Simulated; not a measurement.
# A series of single points on MoS2

System: MoS2 (6 atoms in the cell).
Method: DFT PBEsol, scalar-relativistic, plane waves, PAW, no spin polarisation.

The 5 runs differ only in the geometry, by a strain of the cell at fixed fractional positions. Against run 3, the strain is εxx = 0.52 η, εyy = 0.52 η and εzz = η. The structure derives from an entry of the Crystallography Open Database.

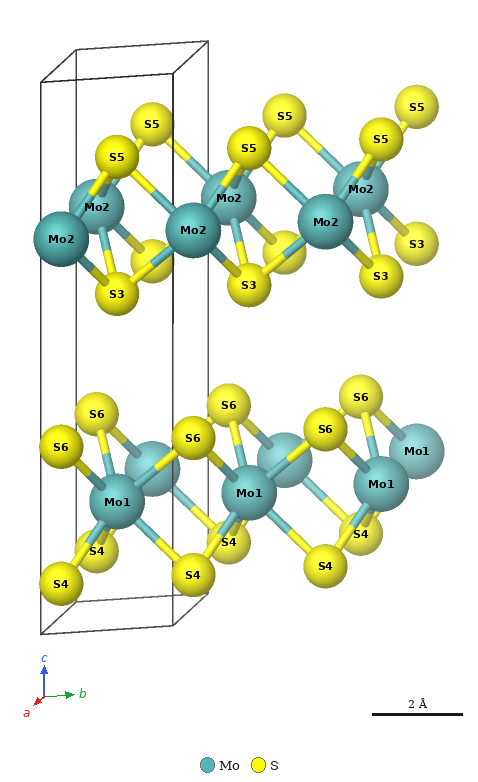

Figure 1. The structure of run 3 (ball-and-stick view of the cell of the calculation, repeated 2 × 3 × 1, seen slightly off an axis; atoms are numbered from 1 in the order of the input).

### Input of run 3
```yaml
crystal:
  lattice:
    - [3.0474, 0.0, 0.0]
    - [-1.5237, 2.6391258155, 0.0]
    - [0.0, 0.0, 12.696]
  atoms:
    - { symbol: Mo, position: [0.3333333333, 0.6666666667, 0.25] }
    - { symbol: Mo, position: [0.6666666667, 0.3333333333, 0.75] }
    - { symbol: S, position: [0.3333333333, 0.6666666667, 0.6259932117] }
    - { symbol: S, position: [0.6666666667, 0.3333333333, 0.1259932117] }
    - { symbol: S, position: [0.3333333333, 0.6666666667, 0.8740067883] }
    - { symbol: S, position: [0.6666666667, 0.3333333333, 0.3740067883] }
basis:
  ecutwfc: 420
kpoints:
  mp_grid: { grid: [12, 12, 2] }
hamiltonian:
  xc: pbesol
scf:
  occupations: { method: cold, width: 0.2 }
output:
  forces: true
  stress: true
  eigenvalues: true
```

Command:
```bash
dft run input.yaml --threads 2 --pin off --max-ram 4096MiB --backend cpu --events-out ev --progress --plain --runs-dir out
```

Run 2 differs from it as follows:
```diff
-    - [3.0474, 0.0, 0.0]
-    - [-1.5237, 2.6391258155, 0.0]
-    - [0.0, 0.0, 12.696]
+    - [3.016, 0.0, 0.0]
+    - [-1.508, 2.6119326178, 0.0]
+    - [0.0, 0.0, 12.4446]
```

### Results, with one run withheld

| run | strain parameter η (%) | free energy per atom, from the lowest run given (meV) | pressure (GPa) | gap on the mesh (eV) |
| --- | --- | --- | --- | --- |
| 1 | −3.9603 | 151.70 | 27.02 | 0.98 |
| 2 | −1.9802 | ? | ? | ? |
| 3 | 0.0000 | 15.01 | 8.34 | 1.13 |
| 4 | 1.9802 | 0.00 | 1.26 | 1.18 |
| 5 | 3.9603 | 14.54 | −4.60 | 1.22 |

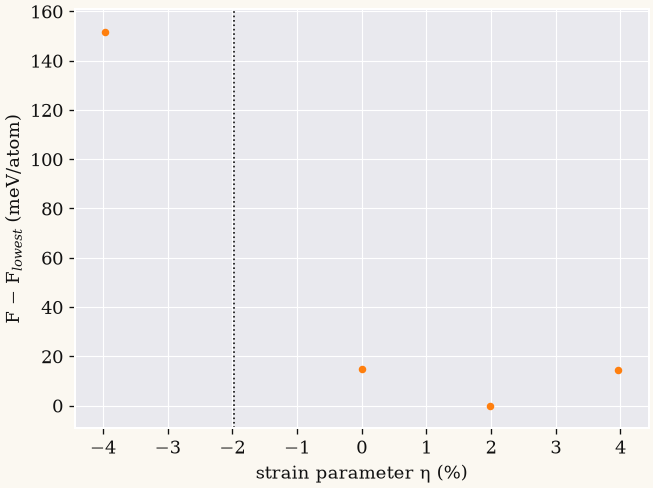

Figure 2. Free energy per atom of the runs given; the dotted line marks run 2.

Fit the runs given and predict run 2.

A quadratic polynomial in the coordinate, fitted to the 4 runs given, misses them by at most 1.31 meV per atom. With x = η − 0.4950, it reads F = 8.5133 − 12.987 x + 4.2904 x² (meV per atom). At run 2 it gives 66.94 meV per atom, and the run itself gives 63.96. The fit has its minimum at η = 2.0085 %. So low a polynomial doesn't follow these energies more closely. The gap on the mesh goes, without turning, from 0.98 eV in run 1 to 1.22 eV in run 5; run 2 has 1.06 eV. These are gaps of this functional on this mesh, which can miss the band edges; they aren't the measured gap.

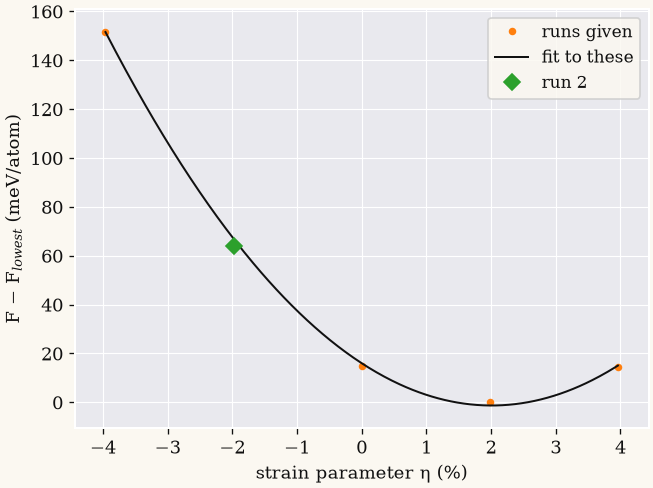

Figure 3. The fit and the withheld run.

### Output, shortened to warnings, some set-up lines, iterations and results (run 2)
```
Basis set: ecut = 420 eV, 1889 PW (Γ), exchange–correlation on 48×48×180 points (8 copies of the dense FFT grid, shifted against one another)
Symmetry: 24 space group operations
k-points: 38 of 288
Initial density: superposition of atomic densities (neutral atoms: chi_scale 0, normalization atom), corrected by the library's trained network
[...]
SCF iter   1: F=—  HF=-13339.855416 eV  |F-HF|=—  |Δ(HF+E_count)|=         —  Δρ=7.52e-3  dr2=3.93e-2  ethr=1.77e-3  ⟨swp⟩=7.3  Hψ=5840  notcnv=0
SCF iter   2: F=—  HF=-13339.867381 eV  |F-HF|=—  |Δ(HF+E_count)|=   1.20e-2  S|Δr|=   2.12e-5  Δρ=6.24e-3  dr2=9.44e-2  ethr=7.55e-5  ⟨swp⟩=2.0  Hψ=2074  notcnv=0
SCF iter   3: F=—  HF=-13339.857864 eV  |F-HF|=—  |Δ(HF+E_count)|=   9.53e-3  S|Δr|=   1.69e-5  Δρ=3.55e-3  dr2=2.10e-2  ethr=7.55e-5  ⟨swp⟩=2.0  Hψ=1698  notcnv=0
SCF iter   4: F=—  HF=-13339.856659 eV  |F-HF|=—  |Δ(HF+E_count)|=   1.21e-3  S|Δr|=   2.40e-6  Δρ=1.25e-3  dr2=1.54e-3  ethr=4.04e-5  ⟨swp⟩=2.1  Hψ=1414  notcnv=0
SCF iter   5: F=—  HF=-13339.856780 eV  |F-HF|=—  |Δ(HF+E_count)|=   1.21e-4  S|Δr|=   1.01e-7  Δρ=2.14e-4  dr2=4.28e-5  ethr=2.95e-6  ⟨swp⟩=2.1  Hψ=1543  notcnv=0
SCF iter   6: F=—  HF=-13339.856788 eV  |F-HF|=—  |Δ(HF+E_count)|=   7.94e-6  S|Δr|=   2.26e-7  Δρ=3.26e-5  dr2=4.41e-7  ethr=8.23e-8  ⟨swp⟩=2.0  Hψ=1784  notcnv=0
SCF iter   7: F=-13339.856788 eV  HF=-13339.856788 eV  |F-HF|=2.09e-8  |Δ(HF+E_count)|=   2.62e-7  S|Δr|=   3.28e-7  Δρ=5.82e-6  dr2=3.98e-8  ethr=1.92e-10  ⟨swp⟩=9.4  …
SCF iter   8: F=—  HF=-13339.856927 eV  |F-HF|=—  |Δ(HF+E_count)|=         —  Δρ=1.17e-6  dr2=1.10e-9  ethr=7.65e-11  ⟨swp⟩=2.0  Hψ=1760  notcnv=0
SCF iter   9: F=-13339.856927 eV  HF=-13339.856927 eV  |F-HF|=3.95e-9  |Δ(HF+E_count)|=   1.11e-9  S|Δr|=  1.15e-10  Δρ=1.10e-6  dr2=4.41e-9  ethr=2.12e-12  ⟨swp⟩=3.8  …
SCF 1 converged in 9 iterations: F = -13339.856927 eV  dr2 = 4.41e-9
SCF converged after 9 iterations
Stability not checked: this state was not tested for a lower state beside it, because cold or Methfessel-Paxton smearing, or corrected tetrahedra, fill the levels in a way that the test cannot read (fill_not_monotonic; see scf.lower_state_search)
Free energy (F): -13339.856927 eV
F+E_penalty+E_count: -13339.856928 eV  (lagrangian_ev)
Harris-Foulkes:  -13339.856927 eV  (|F-HF|=3.95e-9)
Internal energy: -13339.856927 eV  (E = F + TS)
E sigma→0 (E₀):  -13339.856927 eV
Entropy (-TS):   0.000000 eV (0.000 meV/atom)
Fermi energy:    12.627700 eV
Smearing:        width narrowed from 0.2000 eV (input) to 0.1560 eV after iteration 7, whose occupations did not sum to the number of electrons (Fermi level in a gap)
Step filling:    the computed levels leave a gap of 1.0640 eV = 6.8 smearing widths at the electron count; against every level under it full and every level over it empty, smearing changes F+E_penalty+E_count by +2.80e-7 meV and its σ→0 estimate by -4.21e-6 meV
--- Per-component energies (eV) ---
  E_band       = -250.440432
  E_kinetic    = 1331.118323
  E_local      = -4101.664819  (includes V_loc(G=0)·N_el)
  E_nonlocal   = 404.365667
  E_hartree    = 1622.427082
  E_xc         = -758.125352
  E_vxc        = -818.066445  (∫ρ·V_xc dr)
  E_paw        = -8625.107541  (= ΣΔE_a)
  E_vpaw       = -311.051957  (= ΣTr[D̂ρ^β])
  E_aug_tail   = 0.000065  (compensation charges beyond the density's cutoff)
  E_ewald      = -3213.536749
  E_core_change = 0.666396  (= ΣΔE_core)
  E_smearing   = 0.000000  (= −TS)
  E_closure    = -0.000000  (closes the sum)
  E_count      = -0.000001  (occupations off the electron count; not in F)
  Σ components = -13339.856927   (vs F -13339.856927, Δ=0.00e0)
--- Forces (eV/Å), atoms counted from 1 ---
  atom   1  Mo    -0.00000000    -0.00000000     0.00000000
  atom   2  Mo     0.00000000     0.00000000     0.00000000
  atom   3  S     -0.00000000    -0.00000000    -1.32888808
  atom   4  S      0.00000000     0.00000000    -1.32888808
  atom   5  S     -0.00000000    -0.00000000     1.32888808
  atom   6  S      0.00000000     0.00000000     1.32888808
  max |Σ_I F_I| component: 1.97e-17 eV/Å
--- Stress (GPa, compression-positive) ---
       18.354974       0.000000       0.000000
        0.000000      18.354974       0.000000
        0.000000       0.000000      13.839329
  P = ⅓ Tr σ = 16.8498 GPa (168.498 kbar)
```

Cost: 5 timed runs behind this (PBEsol single point; inputs of 6 atoms) took 2.8 to 3.1 s of wall time each (median 3 s), on 2 threads of AMD EPYC 7R43 (Zen 3). The hosts were shared with other jobs. The program was a development build.
